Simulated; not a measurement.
## Run report: CaBr$_{2}$, single-point calculation

The run: single-point calculation of CaBr$_{2}$ (6 atoms in the cell). Method and program: DFT r2SCAN, scalar-relativistic, plane waves, PAW, no spin polarisation.

The structure derives from an entry of the Crystallography Open Database.

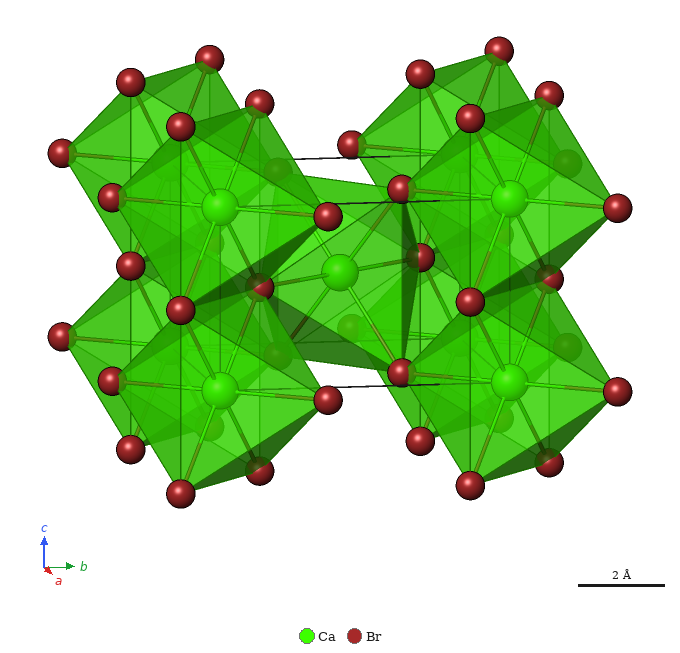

**Figure 1.** The structure (polyhedral view of the cell of the calculation, seen slightly off an axis; polyhedra are completed across the faces of the cell). An atom can appear more than once, as a periodic image.

## Summary

| quantity | value |
| --- | --- |
| outcome | converged |
| space group (tolerance 0.01 Å) | Pnnm (58) |
| electrons treated | 48 |
| free energy | −14828.6002 eV |
| Fermi energy | 4.366 eV |
| gap on the k-point mesh | 5.09 eV |
| pressure | 0.53 GPa |
| largest force (length of the vector) | 0.058 eV/Å |
| hardware | 1 thread of Arm Neoverse V2, 24 GiB of memory available, shared host |
| wall time | 17 s |
| peak memory | 0.81 GiB |

## Input
```yaml
crystal:
  lattice:
    - [6.584, 0.0, 0.0]
    - [0.0, 6.871, 0.0]
    - [0.0, 0.0, 4.342]
  atoms:
    - { symbol: Ca, position: [0.0, 0.0, 0.0] }
    - { symbol: Ca, position: [0.5, 0.5, 0.5] }
    - { symbol: Br, position: [0.275, 0.325, 0.0] }
    - { symbol: Br, position: [0.725, 0.675, 0.0] }
    - { symbol: Br, position: [0.775, 0.175, 0.5] }
    - { symbol: Br, position: [0.225, 0.825, 0.5] }
basis:
  ecutwfc: 500
kpoints:
  mp_grid: { grid: [4, 4, 4] }
hamiltonian:
  xc: r2scan
scf:
  occupations: { method: gaussian, width: 0.1 }
output:
  forces: true
  stress: true
  eigenvalues: true
```

Run as:
```bash
dft run input.yaml --threads 1 --pin off --max-ram 2560MiB --backend cpu --events-out ev --progress --plain --runs-dir out
```

## What the program printed
```
Engine: dft, aarch64-unknown-linux-gnu
Pseudopotentials: kind: paw
Pseudopotential: Ca, paw, valence charge 10, recommended cutoff 500 eV (meta_gga), Ca.paw
Pseudopotential: Br, paw, valence charge 7, recommended cutoff 500 eV (meta_gga), Br.paw
Functional definition: r2SCAN
  parameter k0 = 0.174
  parameter k1 = 0.065
  parameter a1 = 4.9479
  exchange = r2scan_x(k0 = k0, k1 = k1, a1 = a1)
  correlation = r2scan_c
Crystal: 6 atoms, lattice volume = 196.426 Å³
Basis set: ecut = 500 eV, 4971 PW (Γ), exchange–correlation on 200×216×128 points (64 copies of the dense FFT grid, shifted against one another)
Bands: 30, of which v1, the nominal top of the filled ones, is band 24 counted from 1 (23 counted from 0)
Symmetry: 8 space group operations
Space group: Pnnm (ITA 58), of the structure as read, at distance tolerance 5.8e-5 Å
k-points: 27 of 64
Non-local potential: Ca, projectors of the file, l = 0: 3, l = 1: 2, l = 2: 2
Non-local potential: Br, projectors of the file, l = 0: 2, l = 1: 2, l = 2: 2
PAW form: soft (Blöchl's): semilocal exchange-correlation on the pseudo side does not see the compensation charge
PAW frozen core: Ca, regenerated for the run's functional (the file was generated under x = pbe(κ = 0.804, μ = 0.2195149727645171), c = pbe(β = 0.06672455060314922))
PAW frozen core: Br, regenerated for the run's functional (the file was generated under x = pbe(κ = 0.804, μ = 0.2195149727645171), c = pbe(β = 0.06672455060314922))
PAW one-centre angular grid: Ca, 302 points (default); XC on 160 Gauss nodes
PAW one-centre angular grid: Br, 302 points (default); XC on 160 Gauss nodes
Initial density: superposition of atomic densities (neutral atoms: chi_scale 0, normalization atom), corrected by the library's trained network
Initial wavefunctions: pseudopotential atomic-orbital guess
Functional: x = r2scan, c = r2scan; τ floored in thin density (d = 2e-4 eV/Å³)
SCF iter   1: F=—  HF=-14828.535625 eV  |F-HF|=—  |Δ(HF+E_count)|=         —  Δρ=3.68e-3  dr2=4.03e-2  dr2_τ=1.73e-2  ethr=1.77e-3  ⟨swp⟩=10.0  Hψ=4759  notcnv=0
preconditioner: auto → Resta (q_TF=auto, 2.157 Å⁻¹)  ε∞=3.0  [insulator: Δε(μ)=5.254 eV  Ē_g=10.631 eV  σ=0.100 eV  W_gap=1.00  n_scr=38 (ndim 8)  ℏωp=15.0 eV  f_vac=0.045  D(μ)=0.00/eV (n_scr^D=0)  ε∞_Penn≈3.0]
SCF iter   2: F=—  HF=-14828.601551 eV  |F-HF|=—  |Δ(HF+E_count)|=   6.59e-2  Δρ=1.58e-3  dr2=7.52e-3  dr2_τ=3.12e-4  ethr=8.39e-5  ⟨swp⟩=2.2  Hψ=1747  notcnv=0  defer=47
SCF iter   3: F=—  HF=-14828.600204 eV  |F-HF|=—  |Δ(HF+E_count)|=   1.35e-3  Δρ=3.81e-4  dr2=4.44e-4  dr2_τ=2.71e-5  ethr=1.57e-5  ⟨swp⟩=2.0  Hψ=1455  notcnv=0  defer=20
automatic band count: iteration 3 solves 29 bands in place of 30: the levels show a gap, and the empty bands left out lie too high to hold charge; the band table lists the bands solved (type scf.n_extra_bands for more)
SCF iter   4: F=—  HF=-14828.600230 eV  |F-HF|=—  |Δ(HF+E_count)|=   2.63e-5  Δρ=8.73e-5  dr2=1.94e-5  dr2_τ=2.83e-6  ethr=9.24e-7  ⟨swp⟩=3.0  Hψ=1621  notcnv=0  defer=20
SCF iter   5: F=—  HF=-14828.600233 eV  |F-HF|=—  |Δ(HF+E_count)|=   3.00e-6  Δρ=2.01e-5  dr2=1.24e-6  dr2_τ=5.76e-8  ethr=4.05e-8  ⟨swp⟩=2.0  Hψ=1103  notcnv=0  defer=20
SCF iter   6: F=-14828.600234 eV  HF=-14828.600234 eV  |F-HF|=3.97e-8  |Δ(HF+E_count)|=   9.46e-7  Δρ=4.52e-6  dr2=4.89e-8  dr2_τ=3.65e-9  ethr=2.08e-10  ⟨swp⟩=10.9  Hψ=4377  notcnv=0
SCF 1 converged in 6 iterations: F = -14828.600234 eV  dr2 = 4.89e-8
  greatest PAW one-centre occupation: 0.995 electrons in one spin orbital (limit 2), on the Ca atom at site 1 (counted from 0), in its partial waves of l = 0
```

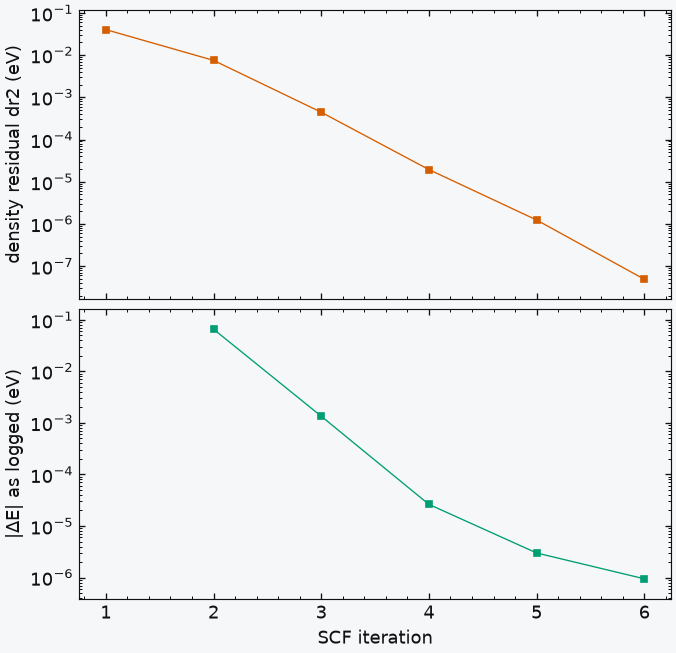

**Figure 2.** Convergence of the self-consistent field: density residual dr2 and size of the energy change against the SCF iteration. The residual falls at every step.

```
SCF converged after 6 iterations
Free energy (F): -14828.600234 eV
Harris-Foulkes:  -14828.600234 eV  (|F-HF|=3.97e-8)
Internal energy: -14828.600234 eV  (E = F + TS)
E sigma→0 (E₀):  -14828.600234 eV
Fermi energy:    4.365624 eV
--- Per-component energies (eV) ---
  E_band       = -462.385802
  E_kinetic    = 1093.877008
  E_local      = -2761.284261  (includes V_loc(G=0)·N_el)
  E_nonlocal   = 405.934868
  E_hartree    = 883.685111
  E_xc         = -1279.970253
  E_vxc        = -850.344033  (∫ρ·V_xc dr)
  E_paw        = -10807.915439  (= ΣΔE_a)
  E_vpaw       = -164.646618  (= ΣTr[D̂ρ^β])
  E_aug_tail   = -0.000008  (compensation charges beyond the density's cutoff)
  E_vtau       = 46.703411  (kinetic-family band-sum trace: ∫τ·v_τ [+ j·A + Jᵃ·Aᵃ] dr)
  E_ewald      = -2361.853155
  E_core_change = -1.074105  (= ΣΔE_core)
  E_smearing   = -0.000000  (= −TS)
  E_closure    = 0.000000  (closes the sum)
  Σ components = -14828.600234   (vs F -14828.600234, Δ=0.00e0)
--- Forces (eV/Å), atoms counted from 1 ---
  atom   1  Ca    -0.00000000    -0.00000000     0.00000000
  atom   2  Ca     0.00000000     0.00000000     0.00000000
  atom   3  Br     0.01421182     0.05620974     0.00000000
  atom   4  Br    -0.01421182    -0.05620974     0.00000000
  atom   5  Br     0.01421182    -0.05620974     0.00000000
  atom   6  Br    -0.01421182     0.05620974     0.00000000
  max |Σ_I F_I| component: 6.94e-18 eV/Å
--- Stress (GPa, compression-positive) ---
        0.578249       0.000000       0.000000
        0.000000       0.644678       0.000000
        0.000000       0.000000       0.375072
  P = ⅓ Tr σ = 0.5327 GPa (5.327 kbar)
--- Band table (eV; the first three rows and the last of 27) ---
  k-point 0: bands = ["-38.8322", "-38.8316", "-18.9947", "-18.9935", "-18.9643", "-18.9642", "-18.9531", "-18.9494", "-11.8945", "-11.5016", "-11.4367", "-11.4360", "-1.1282", "-0.0668", "-0.0042", "0.1994", "0.4980", "0.5690", "0.6413", "0.6456", "1.4016", "1.6580", "1.6994", "1.8229", "6.9084", "7.2271", "7.4769", "7.8525", "7.9098"]
  k-point 1: bands = ["-38.8314", "-38.8309", "-18.9849", "-18.9834", "-18.9812", "-18.9789", "-18.9632", "-18.9624", "-11.7642", "-11.4811", "-11.4521", "-11.4517", "-0.8434", "0.0172", "0.1075", "0.1193", "0.2342", "0.3297", "0.6151", "0.6957", "0.7007", "1.4166", "1.4575", "1.5835", "7.5793", "7.7087", "7.7978", "7.9288", "7.9483"]
  k-point 2: bands = ["-38.8304", "-38.8304", "-19.0084", "-19.0084", "-18.9744", "-18.9744", "-18.9611", "-18.9611", "-11.5464", "-11.5464", "-11.4677", "-11.4677", "-0.2892", "-0.2892", "-0.0923", "-0.0923", "0.2116", "0.2116", "0.6349", "0.6349", "0.9127", "0.9127", "1.2072", "1.2072", "7.9731", "7.9731", "8.0659", "8.0659", "8.3267"]
  k-point 26: bands = ["-38.8304", "-38.8304", "-19.0084", "-19.0084", "-18.9746", "-18.9746", "-18.9612", "-18.9612", "-11.5175", "-11.5175", "-11.4948", "-11.4948", "-0.7632", "-0.7632", "-0.2810", "-0.2810", "0.5169", "0.5169", "0.6500", "0.6500", "1.3654", "1.3654", "1.4740", "1.4740", "7.7873", "7.7873", "7.7920", "7.7920", "8.5209"]
```

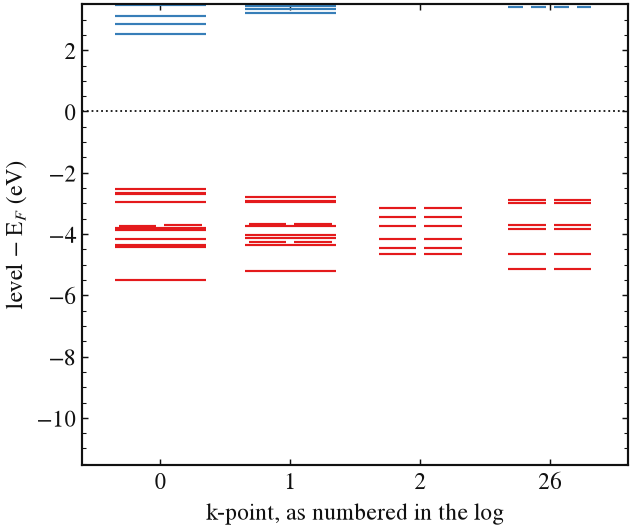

**Figure 3.** Kohn–Sham levels near the Fermi level (dotted) at the few k-points that the log prints; levels within 0.02 eV of each other stand side by side. Among these points the highest filled and lowest empty levels are 5.09 eV apart, which is the gap on the mesh.
